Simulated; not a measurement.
**Single-point calculation of Al**

- system: Al (slab, 27 atoms in the cell)
- method: DFT PBE+D3(BJ), scalar-relativistic, plane waves, PAW, no spin polarisation

The structure derives from an entry of the Crystallography Open Database. It belongs to a series of runs on one base structure; here: the slab at its places in the relaxed adsorbed structure. Figures and captions count atoms from 1; the log counts them from 0 in places.

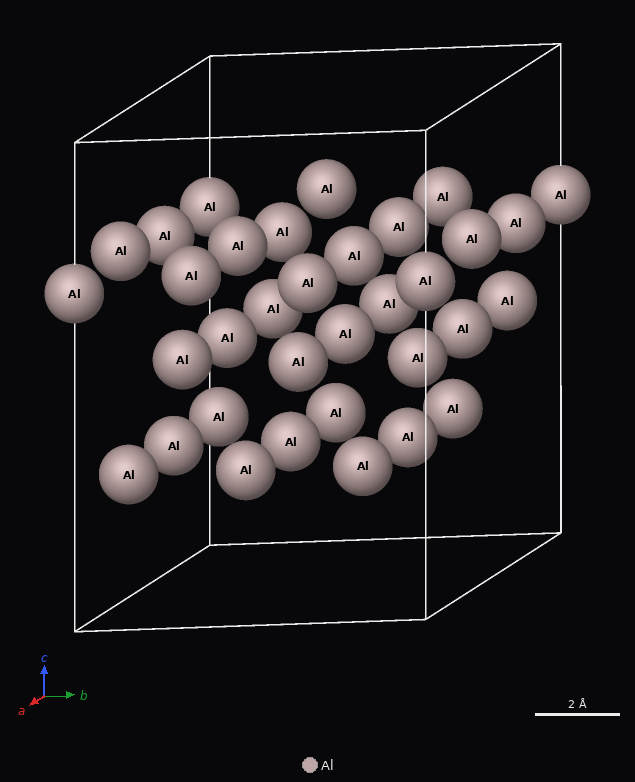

Figure 1. The structure (spheres-only view of the cell of the calculation, with the vacuum cut short, seen slightly off an axis).

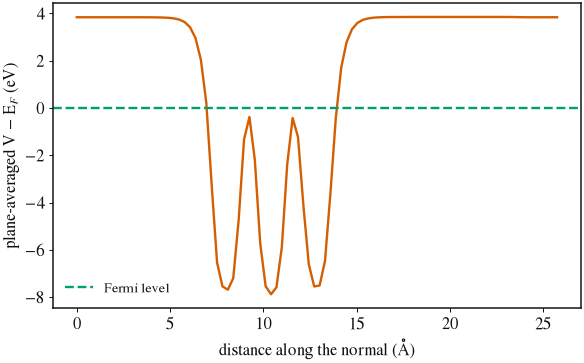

Figure 2. Plane average of the electrostatic potential energy of an electron across the cell, from the Fermi level. The vacuum level lies 3.85 eV above the Fermi level.

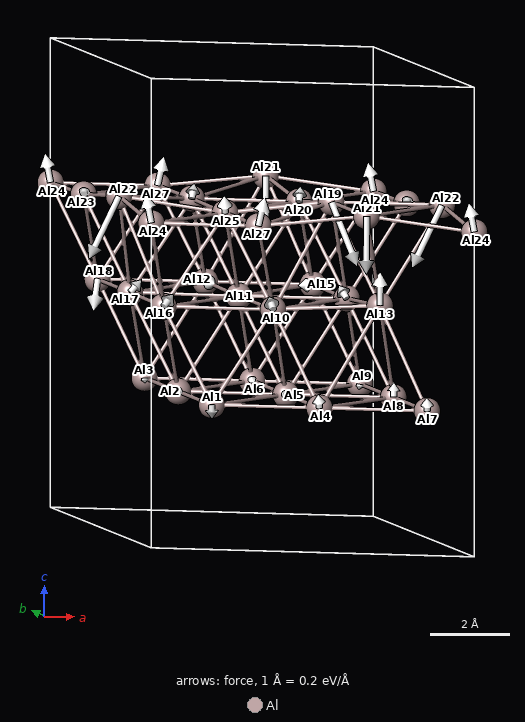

Figure 3. Forces on the atoms as white arrows (ball-and-stick view of the cell of the calculation, with the vacuum cut short, seen slightly off an axis; atoms are numbered from 1 in the order of the input); the smallest are left out. The largest act on Al19, Al22 (0.36 eV/Å); Al21 (0.31 eV/Å); Al13, Al18 (0.18 eV/Å); Al24, Al27 (0.16 eV/Å). The geometry is not a stationary point of this energy.

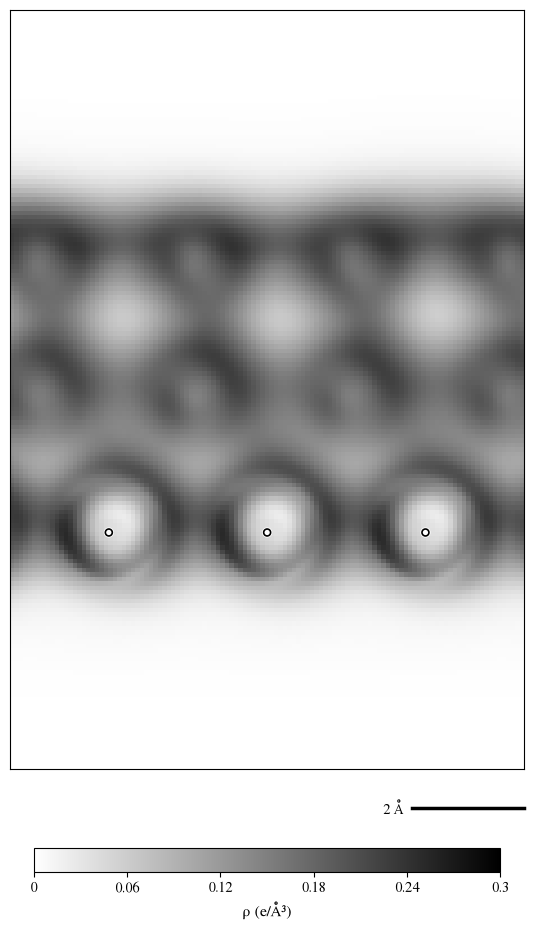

Figure 4. Valence charge density (pseudo) on the (11̄0) plane of the calculation cell, a cut from vacuum to vacuum. Circles mark the nuclei in the plane (Al). The section cuts through Al sites. Al–Al (2.82 Å): ρ is about 0.22 e/Å³ halfway. The density dies away to nearly zero in the vacuum. The fields are those of the smooth PAW valence density.

The input that produced these results follows, with the program's output.

### Input
```yaml
crystal:
  lattice:
    - [8.4486369609, 0.0, 0.0]
    - [-4.2243184805, 7.3167342355, 0.0]
    - [0.0, 0.0, 26.0380554614]
  atoms:
    - { symbol: Al, position: [0.2222222222, 0.1111111111, 0.3072426054] }
    - { symbol: Al, position: [0.2222222222, 0.4444444444, 0.3072426054] }
    - { symbol: Al, position: [0.2222222222, 0.7777777778, 0.3072426054] }
    - { symbol: Al, position: [0.5555555556, 0.1111111111, 0.3072426054] }
    - { symbol: Al, position: [0.5555555556, 0.4444444444, 0.3072426054] }
    - { symbol: Al, position: [0.5555555556, 0.7777777778, 0.3072426054] }
    - { symbol: Al, position: [0.8888888889, 0.1111111111, 0.3072426054] }
    - { symbol: Al, position: [0.8888888889, 0.4444444444, 0.3072426054] }
    - { symbol: Al, position: [0.8888888889, 0.7777777778, 0.3072426054] }
    - { symbol: Al, position: [0.4470398617, 0.221597951, 0.3992406801] }
    - { symbol: Al, position: [0.4445422116, 0.5561173927, 0.3990502315] }
    - { symbol: Al, position: [0.4460940855, 0.8917230958, 0.4001266578] }
    - { symbol: Al, position: [0.7772870252, 0.2214332506, 0.4059337102] }
    - { symbol: Al, position: [0.7777430273, 0.5515060656, 0.3998971385] }
    - { symbol: Al, position: [0.7786623042, 0.8915085179, 0.4000310293] }
    - { symbol: Al, position: [0.1076397906, 0.221594068, 0.3992305545] }
    - { symbol: Al, position: [0.1068807295, 0.5515358379, 0.399903686] }
    - { symbol: Al, position: [0.1116358773, 0.8900768108, 0.3994806747] }
    - { symbol: Al, position: [0.6623821452, 0.334399916, 0.5030579722] }
    - { symbol: Al, position: [0.6661949673, 0.6671808574, 0.4902017817] }
    - { symbol: Al, position: [0.6677752382, 0.0029262658, 0.5024477644] }
    - { symbol: Al, position: [0.004776819, 0.3343166669, 0.5031179895] }
    - { symbol: Al, position: [-0.0022971655, 0.6625270747, 0.4915970448] }
    - { symbol: Al, position: [0.0003329244, -0.0006928241, 0.489673633] }
    - { symbol: Al, position: [0.333623372, 0.3344766014, 0.4892807444] }
    - { symbol: Al, position: [0.3337527419, 0.6670866908, 0.4902380111] }
    - { symbol: Al, position: [0.3316404677, -0.0007356922, 0.4897083787] }
basis:
  ecutwfc: 420
kpoints:
  mp_grid: { grid: [3, 3, 1] }
hamiltonian:
  xc: pbe
  dispersion: d3bj
scf:
  occupations: { method: gaussian, width: 0.1 }
output:
  forces: true
  eigenvalues: true
  write_density: true
  volumetric_format: npy
efield:
  axis: 3
  dipole_correction: true
  ramp_width: 0.04
```

Run as:
```bash
dft run input.yaml --threads 4 --pin off --max-ram 10240MiB --backend cpu --events-out ev --progress --plain --runs-dir out
```

### The program's output
```
Engine: dft, x86_64-unknown-linux-gnu
Pseudopotentials: kind: paw
Pseudopotential: Al, paw, valence charge 3, recommended cutoff 420 eV (normal), Al.paw
Functional definition: PBE
  parameter kappa = 0.804
  parameter beta = 0.06672455060314922
  exchange = pbe_x(kappa = kappa, mu = beta*pi^2/3)
  correlation = pbe_c(beta = beta)
Crystal: 27 atoms, lattice volume = 1609.580 Å³
Basis set: ecut = 420 eV, 31449 PW (Γ), exchange–correlation on 120×120×360 points (8 copies of the dense FFT grid, shifted against one another)
Bands: 68, of which v1, the nominal top of the filled ones, is band 41 counted from 1 (40 counted from 0)
Symmetry: 1 space group operations
Space group: P1 (ITA 1), of the structure as read, at distance tolerance 1.2e-4 Å
k-points: 5 of 9 (time reversal used)
Non-local potential: Al, projectors of the file, l = 0: 2, l = 1: 2, l = 2: 1
PAW form: soft (Blöchl's): semilocal exchange-correlation on the pseudo side does not see the compensation charge
PAW one-centre angular grid: Al, 110 points (default); XC on 64 Gauss nodes
Initial density: superposition of atomic densities (neutral atoms: chi_scale 0, normalization atom), corrected by the library's trained network
Initial wavefunctions: pseudopotential atomic-orbital guess
Functional: x = pbe(κ = 0.804, μ = 0.2195149727645171), c = pbe(β = 0.06672455060314922)
SCF iter   1: F=—  HF=-14512.019847 eV  |F-HF|=—  |Δ(HF+E_count)|=         —  Δρ=1.31e-3  dr2=6.75e-2  ethr=1.77e-3  p=0.007 e·Å  D=8.11e-4 V/Å  ΔV_dip=-0.02 eV  dr2_dipole=5.46e-3  V_vac-E_F(+/−)=3.78/3.80 eV  ⟨swp⟩=9.4  Hψ=2138  notcnv=0  defer=3
efield: sawtooth ramp at fractional position 0.8852 (placed from the atoms, in the widest stretch of the axis that holds none; the zero of the levels goes with the place), width 0.0400; the density the first Hamiltonian is built on has a dipole p = 0.007 e·Å; the dipole correction subtracts the counter field D = 8.11e-4 V/Å, which shifts the + side's vacuum level by -0.02 eV against the − side's; the planar-averaged density in the ramp window peaks in size at 9.7e-7 e/Å³
preconditioner: auto → LDOS  [metal: Δε(μ)=0.011 eV  Ē_g=6.118 eV  σ=0.100 eV  W_gap=0.06  n_scr=120 (ndim 8)  ℏωp=8.3 eV  f_vac=0.605  D(μ)=18.41/eV (n_scr^D=64)  β→1.0]
SCF iter   2: F=—  HF=-14512.020930 eV  |F-HF|=—  |Δ(HF+E_count)|=   1.08e-3  Δρ=4.36e-4  dr2=1.60e-2  ethr=8.34e-5  p=0.003 e·Å  D=3.39e-4 V/Å  ΔV_dip=-0.01 eV  dr2_dipole=2.21e-4  V_vac-E_F(+/−)=3.87/3.88 eV  ⟨swp⟩=2.0  Hψ=559  notcnv=0  defer=16
SCF iter   3: F=—  HF=-14512.020875 eV  |F-HF|=—  |Δ(HF+E_count)|=   5.49e-5  Δρ=1.64e-4  dr2=1.27e-3  ethr=1.97e-5  p=0.000 e·Å  D=4.31e-5 V/Å  ΔV_dip=-0.00 eV  dr2_dipole=1.84e-4  V_vac-E_F(+/−)=3.86/3.86 eV  ⟨swp⟩=2.0  Hψ=443  notcnv=0  defer=16
SCF iter   4: F=—  HF=-14512.020908 eV  |F-HF|=—  |Δ(HF+E_count)|=   3.26e-5  Δρ=3.91e-5  dr2=2.80e-4  ethr=1.57e-6  p=-0.002 e·Å  D=-1.76e-4 V/Å  ΔV_dip=0.00 eV  dr2_dipole=3.42e-5  V_vac-E_F(+/−)=3.85/3.85 eV  ⟨swp⟩=2.0  Hψ=478  notcnv=0  defer=16
SCF iter   5: F=—  HF=-14512.020901 eV  |F-HF|=—  |Δ(HF+E_count)|=   7.43e-6  Δρ=1.35e-5  dr2=1.60e-5  ethr=3.46e-7  p=-0.003 e·Å  D=-3.28e-4 V/Å  ΔV_dip=0.01 eV  dr2_dipole=3.67e-6  V_vac-E_F(+/−)=3.85/3.84 eV  ⟨swp⟩=2.2  Hψ=372  notcnv=0  defer=16
SCF iter   6: F=—  HF=-14512.020906 eV  |F-HF|=—  |Δ(HF+E_count)|=   5.79e-6  Δρ=5.12e-6  dr2=2.47e-6  ethr=1.97e-8  p=-0.003 e·Å  D=-3.87e-4 V/Å  ΔV_dip=0.01 eV  dr2_dipole=5.54e-7  V_vac-E_F(+/−)=3.85/3.84 eV  ⟨swp⟩=2.2  Hψ=505  notcnv=0  defer=16
SCF iter   7: F=—  HF=-14512.020907 eV  |F-HF|=—  |Δ(HF+E_count)|=   6.60e-7  Δρ=1.71e-6  dr2=4.06e-7  ethr=3.05e-9  p=-0.004 e·Å  D=-4.17e-4 V/Å  ΔV_dip=0.01 eV  dr2_dipole=1.24e-7  V_vac-E_F(+/−)=3.85/3.84 eV  ⟨swp⟩=3.0  Hψ=492  notcnv=0  defer=16
SCF iter   8: F=-14512.020907 eV  HF=-14512.020907 eV  |F-HF|=3.86e-8  |Δ(HF+E_count)|=   8.52e-8  Δρ=5.94e-7  dr2=3.44e-8  ethr=1.23e-10  p=-0.004 e·Å  D=-4.35e-4 V/Å  ΔV_dip=0.01 eV  dr2_dipole=5.69e-9  V_vac-E_F(+/−)=3.85/3.84 eV  ⟨swp⟩=59.0  Hψ=2499  notcnv=0
SCF 1 converged in 8 iterations: F = -14512.020907 eV  dr2 = 3.44e-8
  greatest PAW one-centre occupation: 0.470 electrons in one spin orbital (limit 2), on the Al atom at site 21 (counted from 0), in its partial waves of l = 0
SCF converged after 8 iterations
Free energy (F): -14512.020907 eV
Harris-Foulkes:  -14512.020907 eV  (|F-HF|=3.86e-8)
Internal energy: -14511.926362 eV  (E = F + TS)
E sigma→0 (E₀):  -14511.973634 eV
Entropy (-TS):   -0.094546 eV (-3.502 meV/atom)
Fermi energy:    -0.492452 eV
Dipole field:    D = -0.000471 V/Å  (p = -0.004187 e·Å, saw-weighted, corrected)
Work function:   Φ+ = 3.8507 eV   Φ− = 3.8385 eV
Levels:          The Fermi level and band energies are counted from a zero that moves with the ramp; work functions are not
--- Per-component energies (eV) ---
  E_band       = -383.968857
  E_kinetic    = 583.319131
  E_local      = -21546.414911  (includes V_loc(G=0)·N_el)
  E_nonlocal   = 283.465331
  E_hartree    = 10575.217445
  E_xc         = -1054.108046
  E_vxc        = -756.480363  (∫ρ·V_xc dr)
  E_paw        = -12617.269292  (= ΣΔE_a)
  E_vpaw       = -98.306967  (= ΣTr[D̂ρ^β])
  E_aug_tail   = -0.000056  (compensation charges beyond the density's cutoff)
  E_efield     = 0.000001  (sawtooth field / dipole correction)
  E_vefield    = -0.004501  (∫n·V_field dr)
  E_ewald      = 9270.057278
  E_disp       = -6.193242  (pairwise vdW)
  E_smearing   = -0.094546  (= −TS)
  E_closure    = -0.000000  (closes the sum)
  Σ components = -14512.020907   (vs F -14512.020907, Δ=0.00e0)
--- Forces (eV/Å), atoms counted from 1 ---
  atom   1  Al    -0.00055156     0.00968637    -0.07686111
  atom   2  Al     0.02170411     0.01927143    -0.00184406
  atom   3  Al     0.00496401    -0.00694814    -0.02825185
  atom   4  Al    -0.00321221    -0.01937298     0.07573550
  atom   5  Al    -0.02282375     0.01932730    -0.00229512
  atom   6  Al    -0.00074930    -0.02168063     0.02613501
  atom   7  Al     0.00256787    -0.01943854     0.07370639
  atom   8  Al    -0.00060039     0.01256215     0.08018702
  atom   9  Al    -0.00508184    -0.00754329    -0.03118027
  atom  10  Al    -0.03734740     0.07130203     0.05929220
  atom  11  Al     0.00119240     0.00538266    -0.01005519
  atom  12  Al     0.06749327    -0.06349079    -0.00544207
  atom  13  Al     0.00024355     0.00260562     0.17987021
  atom  14  Al    -0.05424266     0.04144289     0.06475465
  atom  15  Al    -0.06695747    -0.05825562    -0.00092351
  atom  16  Al     0.03724275     0.06890747     0.05939627
  atom  17  Al     0.05388696     0.04202261     0.06540787
  atom  18  Al    -0.00138208    -0.09587773    -0.15712399
  atom  19  Al     0.14839494    -0.05294796    -0.32606090
  atom  20  Al    -0.00275390     0.04667806     0.07578812
  atom  21  Al     0.00080501    -0.01207941    -0.30500601
  atom  22  Al    -0.14923188    -0.05155542    -0.32708142
  atom  23  Al    -0.00027306     0.04930321     0.02703209
  atom  24  Al    -0.03146651     0.00351201     0.15502575
  atom  25  Al     0.00125499    -0.03606489     0.09768025
  atom  26  Al     0.00334580     0.04792230     0.07583319
  atom  27  Al     0.03357824     0.00532794     0.15635256
  max |Σ_I F_I| component: 7.16e-5 eV/Å
--- Band table (eV; the first three rows and the last of 5) ---
  k-point 0: bands = ["-11.1671", "-9.5826", "-8.5231", "-8.4851", "-8.4735", "-8.4056", "-8.3900", "-8.3372", "-7.2278", "-6.9225", "-6.8931", "-6.8854", "-6.8726", "-6.8442", "-6.8052", "-4.6086", "-4.6050", "-4.5871", "-4.4809", "-4.4784", "-4.4536", "-3.9702", "-3.2248", "-3.2163", "-3.2083", "-3.1941", "-3.0729", "-3.0592", "-2.1635", "-2.1422", "-1.5986", "-1.5806", "-1.4994", "-1.4936", "-1.4460", "-1.4109", "-1.3296", "-1.3157", "-1.3020", "-1.2856", "-0.6756", "-0.5281", "-0.4954", "-0.4880", "-0.4243", "-0.4101", "-0.3358", "0.8474", "0.8789", "0.9058", "0.9112", "0.9641", "0.9995", "1.0263", "1.0297", "1.0412", "1.0586", "1.1681", "1.2292", "1.7745", "1.9023", "1.9251", "2.1333", "2.1701", "2.1729", "2.2551", "3.0480", "3.1859"]
  k-point 1: bands = ["-10.8620", "-9.9492", "-9.2798", "-9.0474", "-9.0222", "-8.3710", "-7.4820", "-7.4646", "-7.2436", "-7.2361", "-6.9118", "-6.3491", "-6.0088", "-5.7018", "-5.6888", "-5.4815", "-5.4591", "-5.1202", "-5.1041", "-4.8235", "-3.9609", "-3.9574", "-3.7818", "-3.6899", "-3.4255", "-3.4036", "-2.9412", "-2.9142", "-2.8164", "-2.5394", "-2.0385", "-1.9913", "-1.9319", "-1.8823", "-1.8811", "-1.7271", "-1.7091", "-1.1471", "-1.1407", "-0.4872", "-0.4105", "-0.3440", "-0.2984", "-0.2570", "-0.1565", "-0.1199", "0.1863", "0.4504", "0.6451", "0.9876", "1.0178", "1.0489", "1.1037", "1.4941", "1.5319", "1.6999", "1.7192", "1.7751", "1.7784", "1.8394", "1.8558", "2.3057", "2.8142", "2.8263", "2.9228", "3.0215", "3.0219", "3.1289"]
  k-point 2: bands = ["-10.8625", "-9.9468", "-9.2802", "-9.0422", "-9.0309", "-8.3698", "-7.4743", "-7.4733", "-7.2451", "-7.2327", "-6.9110", "-6.3508", "-6.0103", "-5.6963", "-5.6919", "-5.4749", "-5.4631", "-5.1151", "-5.1088", "-4.8254", "-3.9641", "-3.9553", "-3.7875", "-3.6856", "-3.4174", "-3.4112", "-2.9393", "-2.9122", "-2.8247", "-2.5392", "-2.0335", "-1.9956", "-1.9244", "-1.8904", "-1.8774", "-1.7185", "-1.7143", "-1.1482", "-1.1397", "-0.4860", "-0.4132", "-0.3494", "-0.2724", "-0.2640", "-0.1682", "-0.1219", "0.1793", "0.4504", "0.6501", "0.9999", "1.0130", "1.0610", "1.0889", "1.4964", "1.5201", "1.7023", "1.7166", "1.7717", "1.7810", "1.8418", "1.8610", "2.3045", "2.8072", "2.8182", "2.9226", "3.0197", "3.0276", "3.1378"]
  k-point 4: bands = ["-10.8625", "-9.9467", "-9.2803", "-9.0423", "-9.0307", "-8.3698", "-7.4742", "-7.4732", "-7.2449", "-7.2330", "-6.9111", "-6.3508", "-6.0101", "-5.6964", "-5.6920", "-5.4749", "-5.4631", "-5.1154", "-5.1085", "-4.8254", "-3.9640", "-3.9554", "-3.7871", "-3.6854", "-3.4180", "-3.4109", "-2.9392", "-2.9126", "-2.8250", "-2.5405", "-2.0338", "-1.9951", "-1.9236", "-1.8895", "-1.8771", "-1.7180", "-1.7134", "-1.1485", "-1.1397", "-0.4854", "-0.4132", "-0.3496", "-0.2736", "-0.2642", "-0.1695", "-0.1227", "0.1792", "0.4507", "0.6508", "1.0004", "1.0133", "1.0609", "1.0890", "1.4957", "1.5200", "1.7020", "1.7172", "1.7720", "1.7818", "1.8420", "1.8610", "2.3045", "2.8076", "2.8183", "2.9221", "3.0195", "3.0273", "3.1378"]
```

### Results in brief

- outcome: converged
- electrons treated: 81
- free energy: −14512.0209 eV
- work function, top face: 3.85 eV
- work function, bottom face: 3.84 eV
- Fermi energy: −0.492 eV
- gap on the k-point mesh: none (metallic)
- work function (upper face): 3.85 eV
- largest force (length of the vector): 0.363 eV/Å
- hardware: 4 threads of Intel Xeon (Granite Rapids), 64 GiB of memory available, shared host
- wall time: 12 s (CPU time 46 s)
- peak memory: 2.5 GiB
